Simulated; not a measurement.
**Run report: MgO2, single-point calculation**

MgO2 (6 atoms in the cell), computed with DFT LDA, scalar-relativistic, plane waves, PAW, PAW set soft_1, no spin polarisation.

The structure derives from a Materials Project entry. Figures and captions count atoms from 1; the log counts them from 0 in places.

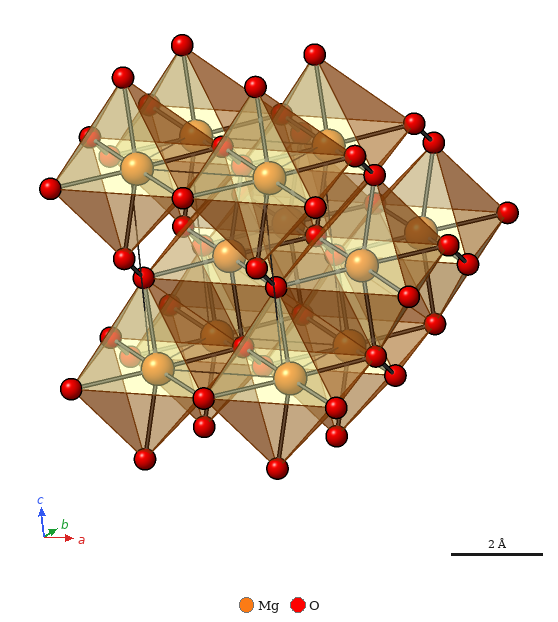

*The structure (polyhedral view of the cell of the calculation, repeated 2 × 2 × 1, seen slightly off an axis; polyhedra are completed across the faces of the cell).*

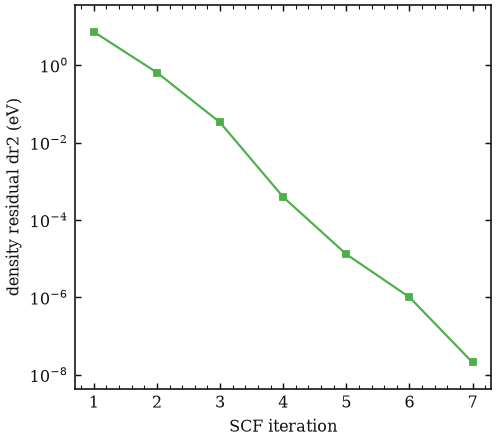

*Convergence of the self-consistent field: density residual dr2 against the SCF iteration.*

The residual falls at every step.

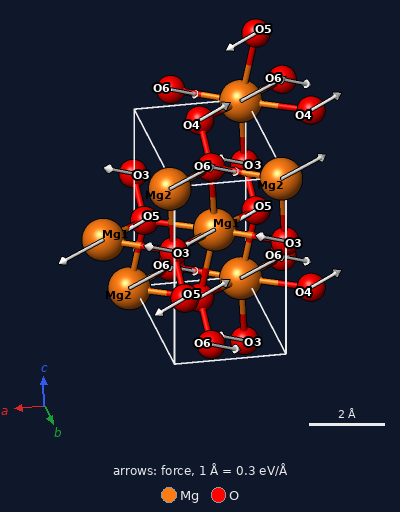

*Forces on the atoms as white arrows (ball-and-stick view of the cell of the calculation, seen at an oblique angle; bonded neighbours outside the cell are drawn too; atoms are numbered from 1 in the order of the input).*

The largest act on Mg1, Mg2 (0.50 eV/Å); O3, O6 (0.33 eV/Å); O4, O5 (0.32 eV/Å). The geometry is not a stationary point of this energy.

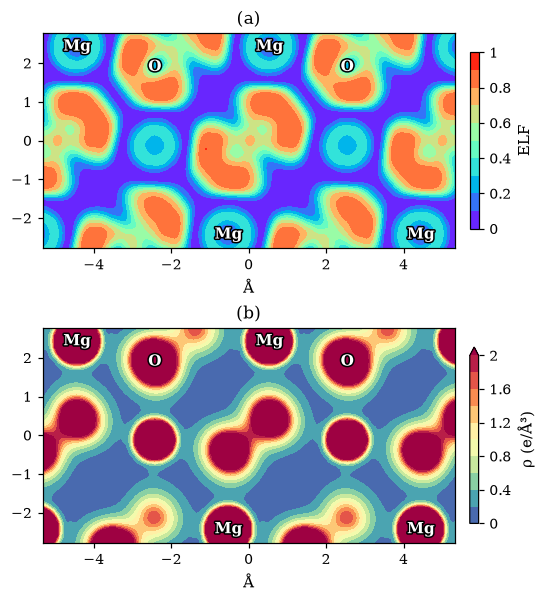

*(a) electron localisation function; (b) valence pseudo-density on the (110) plane of the conventional cell.*

The section cuts through Mg and O sites. Away from the nuclei the density in this plane falls to 0.03 e/Å³ at its lowest. In a PAW calculation such maps are meaningful between the atoms, not at the nuclei.

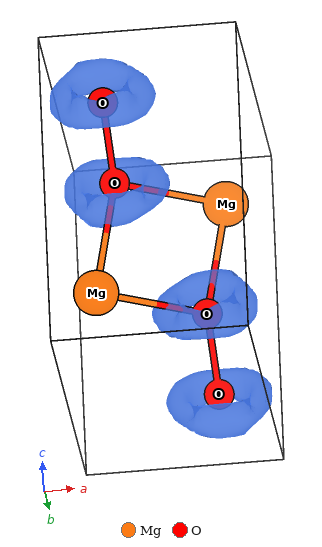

*Isosurface of the ELF at 0.85 (blue), seen at an oblique angle. Only the valence region is drawn (cores and ρ < 0.01 e/Å³ removed). Sticks mark near contacts. The outline is the cell set on symmetry axes.*

Mg–O (2.04 Å): the ELF is about 0.40 at the midpoint.

The input and output of the run follow.

The input:
```yaml
crystal:
  lattice:
    - [-1.55815641, 2.6988060683, 0.0]
    - [1.55815641, 0.8996020228, 3.4261513666]
    - [3.1163128201, 1.7992040456, -3.4261513666]
  atoms:
    - { symbol: Mg, position: [0.4535348316, 0.4881160004, 0.5031949695] }
    - { symbol: Mg, position: [0.0464651684, 0.0118839996, -0.0031949695] }
    - { symbol: O, position: [-0.0448057133, 0.8499108643, 0.5686435351] }
    - { symbol: O, position: [0.5448057133, 0.3678222583, 0.0724899035] }
    - { symbol: O, position: [-0.0448057133, 0.1321777417, 0.4275100965] }
    - { symbol: O, position: [0.5448057133, 0.6500891357, 0.9313564649] }
basis:
  ecutwfc: 520.0
kpoints:
  mp_grid: { grid: [8, 6, 6] }
hamiltonian:
  xc: lda
  pseudopotentials: { kind: paw, paw: { folder: soft_1 } }
scf:
  occupations: { method: gaussian, width: 0.05 }
output:
  forces: true
  stress: true
  eigenvalues: true
  write_density: true
  write_potential: true
  elf: true
  volumetric_format: npy
```

Run as:
```bash
dft run input.yaml --threads 2 --pin off --max-ram 4096MiB --backend cpu --events-out ev --progress --plain --runs-dir out
```

Log:
```
Warning: [file] the record states the generating functional pbe (its physics header spells it `PBE`), which answers neither for hamiltonian.xc's functional nor for the lda family's — results may be inconsistent (PPs are generated against a specific XC)
Warning: [file] the record states the generating functional pbe (its physics header spells it `PBE`), which answers neither for hamiltonian.xc's functional nor for the lda family's — results may be inconsistent (PPs are generated against a specific XC)
Engine: dft, aarch64-unknown-linux-gnu
Pseudopotentials: kind: paw
Pseudopotential: Mg, paw, valence charge 10, recommended cutoff 420 eV (normal), [file]
Pseudopotential: O, paw, valence charge 6, recommended cutoff 420 eV (normal), [file]
Functional definition: SPW92
  exchange = slater_x
  correlation = pw_c
Crystal: 6 atoms, lattice volume = 57.630 Å³
Basis set: ecut = 520 eV, 1545 PW (Γ)
Bands: 28, of which v1, the nominal top of the filled ones, is band 22 counted from 1 (21 counted from 0)
Symmetry: 2 space group operations
Space group: P-1 (ITA 2), of the structure as read, at distance tolerance 3.9e-5 Å
k-points: 148 of 288
Non-local potential: Mg, projectors of the file, l = 0: 3, l = 1: 2, l = 2: 1
Non-local potential: O, projectors of the file, l = 0: 2, l = 1: 2, l = 2: 1
PAW form: soft (Blöchl's): semilocal exchange-correlation on the pseudo side does not see the compensation charge
PAW frozen core: Mg, regenerated for the run's functional, and the local potential with it (the file was generated under x = pbe(κ = 0.804, μ = 0.2195149727645171), c = pbe(β = 0.06672455060314922))
PAW frozen core: O, regenerated for the run's functional, and the local potential with it (the file was generated under x = pbe(κ = 0.804, μ = 0.2195149727645171), c = pbe(β = 0.06672455060314922))
PAW one-centre angular grid: Mg, 110 points (default); XC on 64 Gauss nodes
PAW one-centre angular grid: O, 110 points (default); XC on 64 Gauss nodes
Initial density: superposition of atomic densities (chi_scale 0.1, normalization cell, long waves kept (reshape's long-wave potential 0.01 eV rms))
Initial wavefunctions: pseudopotential atomic-orbital guess
Functional: x = slater, c = lda
SCF iter   1: F=—  HF=-6027.277556 eV  |F-HF|=—  |Δ(HF+E_count)|=         —  Δρ=1.39e-1  dr2=7.25e0  ethr=3.10e-3  ⟨swp⟩=6.1  Hψ=20049  notcnv=0
preconditioner: auto → none  [insulator: Δε(μ)=3.180 eV  Ē_g=15.391 eV  σ=0.050 eV  W_gap=1.00  n_scr=14 (ndim 8)  ℏωp=25.9 eV  f_vac=0.000  D(μ)=0.00/eV (n_scr^D=0)  ε∞_Penn≈3.8]
SCF iter   2: F=—  HF=-6024.425124 eV  |F-HF|=—  |Δ(HF+E_count)|=    2.85e0  Δρ=5.39e-2  dr2=6.45e-1  ethr=3.10e-3  ⟨swp⟩=3.4  Hψ=9591  notcnv=0  defer=271
SCF iter   3: F=—  HF=-6024.234524 eV  |F-HF|=—  |Δ(HF+E_count)|=   1.91e-1  Δρ=1.29e-2  dr2=3.31e-2  ethr=1.47e-3  ⟨swp⟩=3.1  Hψ=7181  notcnv=0  defer=270
SCF iter   4: F=—  HF=-6024.231567 eV  |F-HF|=—  |Δ(HF+E_count)|=   2.96e-3  Δρ=1.17e-3  dr2=3.91e-4  ethr=7.53e-5  ⟨swp⟩=2.0  Hψ=9161  notcnv=0  defer=272
SCF iter   5: F=—  HF=-6024.231760 eV  |F-HF|=—  |Δ(HF+E_count)|=   1.92e-4  Δρ=2.57e-4  dr2=1.30e-5  ethr=8.89e-7  ⟨swp⟩=2.0  Hψ=5720  notcnv=0  defer=272
SCF iter   6: F=—  HF=-6024.231778 eV  |F-HF|=—  |Δ(HF+E_count)|=   1.86e-5  Δρ=4.95e-5  dr2=1.01e-6  ethr=2.96e-8  ⟨swp⟩=2.0  Hψ=6927  notcnv=0  defer=272
SCF iter   7: F=-6024.231778 eV  HF=-6024.231778 eV  |F-HF|=1.14e-8  |Δ(HF+E_count)|=   8.60e-8  Δρ=6.10e-6  dr2=2.08e-8  ethr=2.27e-10  ⟨swp⟩=15.4  Hψ=35048  notcnv=0
SCF 1 converged in 7 iterations: F = -6024.231778 eV  dr2 = 2.08e-8
  Residual-converged pass: ⟨swp⟩=1.0  Hψ=4736  notcnv=0  max |occ|·‖R‖ = 7.1e-9 eV (tolerance 1.0e-8 eV)  dr2=2.08e-8  dr2_onsite=7.77e-9  max |Δocc| = 9.6e-299
  greatest PAW one-centre occupation: 1.000 electrons in one spin orbital (limit 2), on the Mg atom at site 1 (counted from 0), in its partial waves of l = 1
SCF converged after 7 iterations
Free energy (F): -6024.231778 eV
Harris-Foulkes:  -6024.231778 eV  (|F-HF|=1.14e-8)
Internal energy: -6024.231778 eV  (E = F + TS)
E sigma→0 (E₀):  -6024.231778 eV
Fermi energy:    8.394809 eV
--- Per-component energies (eV) ---
  E_band       = -683.270219
  E_kinetic    = 815.651923
  E_local      = -4337.800638  (includes V_loc(G=0)·N_el)
  E_nonlocal   = 609.491903
  E_hartree    = 1461.631881
  E_xc         = -335.648561
  E_vxc        = -432.321601  (∫ρ·V_xc dr)
  E_paw        = -1164.087983  (= ΣΔE_a)
  E_vpaw       = -261.558793  (= ΣTr[D̂ρ^β])
  E_aug_tail   = 0.000823  (compensation charges beyond the density's cutoff)
  E_ewald      = -3074.159770
  E_core_change = 0.688645  (= ΣΔE_core)
  E_smearing   = -0.000000  (= −TS)
  E_closure    = 0.000000  (closes the sum)
  Σ components = -6024.231778   (vs F -6024.231778, Δ=0.00e0)
--- Forces (eV/Å), atoms counted from 1 ---
  atom   1  Mg    -0.17166165     0.41517977     0.21797846
  atom   2  Mg     0.17166165    -0.41517977    -0.21797846
  atom   3  O     -0.00596856     0.33391327     0.00855061
  atom   4  O      0.15558704    -0.24539496    -0.13236926
  atom   5  O     -0.15558704     0.24539496     0.13236926
  atom   6  O      0.00596856    -0.33391327    -0.00855061
  max |Σ_I F_I| component: 3.47e-18 eV/Å
--- Stress (GPa, compression-positive) ---
       -0.381110       0.963845       0.309875
        0.963845      -1.071909       0.240713
        0.309875       0.240712       0.662428
  P = ⅓ Tr σ = -0.2635 GPa (-2.635 kbar)
--- Band table (eV; the first three rows and the last of 148) ---
  k-point 0: bands = ["-65.5768", "-65.5725", "-33.0499", "-33.0242", "-33.0184", "-33.0009", "-32.9965", "-32.9913", "-14.8255", "-14.0875", "-8.0539", "-7.1904", "-1.3551", "0.5633", "1.0527", "2.3430", "3.2604", "3.4344", "4.7591", "6.1834", "6.2409", "6.8069", "10.8934", "11.5359", "12.2942", "14.7606", "17.8141", "19.3581"]
  k-point 1: bands = ["-65.5766", "-65.5728", "-33.0466", "-33.0240", "-33.0187", "-33.0024", "-32.9979", "-32.9919", "-14.7759", "-14.1363", "-8.0151", "-7.2702", "-1.2190", "0.3594", "1.2870", "2.3930", "3.2020", "3.2527", "4.8043", "6.1049", "6.2481", "6.7766", "10.9806", "11.6322", "12.4666", "14.7586", "17.7358", "19.0092"]
  k-point 2: bands = ["-65.5758", "-65.5736", "-33.0376", "-33.0236", "-33.0195", "-33.0106", "-32.9973", "-32.9933", "-14.6404", "-14.2704", "-7.8980", "-7.4671", "-0.8669", "0.0032", "1.7096", "2.5050", "2.8360", "3.0346", "4.9913", "5.7758", "6.3804", "6.6877", "11.2083", "11.6601", "13.0739", "14.5599", "17.7425", "18.5461"]
  k-point 147: bands = ["-65.5738", "-65.5717", "-33.0322", "-33.0316", "-33.0292", "-33.0220", "-33.0156", "-33.0063", "-14.0858", "-14.0716", "-8.3543", "-7.8151", "0.1734", "0.5057", "1.4371", "1.6111", "2.0602", "2.1734", "4.5813", "5.0437", "6.2110", "6.6508", "10.8052", "11.3319", "15.7014", "16.3133", "16.6468", "18.2680"]
```

Results in brief:

```json
{"quantity": "outcome", "value": "converged"}
{"quantity": "space group (tolerance 0.01 Å)", "value": "P-1 (2)"}
{"quantity": "electrons treated", "value": "44"}
{"quantity": "free energy", "value": "−6024.2318 eV"}
{"quantity": "Fermi energy", "value": "8.395 eV"}
{"quantity": "gap on the k-point mesh", "value": "2.57 eV"}
{"quantity": "pressure", "value": "−0.26 GPa"}
{"quantity": "largest force (length of the vector)", "value": "0.499 eV/Å"}
{"quantity": "hardware", "value": "2 threads of Arm Neoverse N1, 98 GiB of memory available, shared host"}
{"quantity": "wall time", "value": "21 s (CPU time 41 s)"}
{"quantity": "peak memory", "value": "0.47 GiB"}
```

Remarks:

Warnings of the run: the PAW datasets were made with another functional.
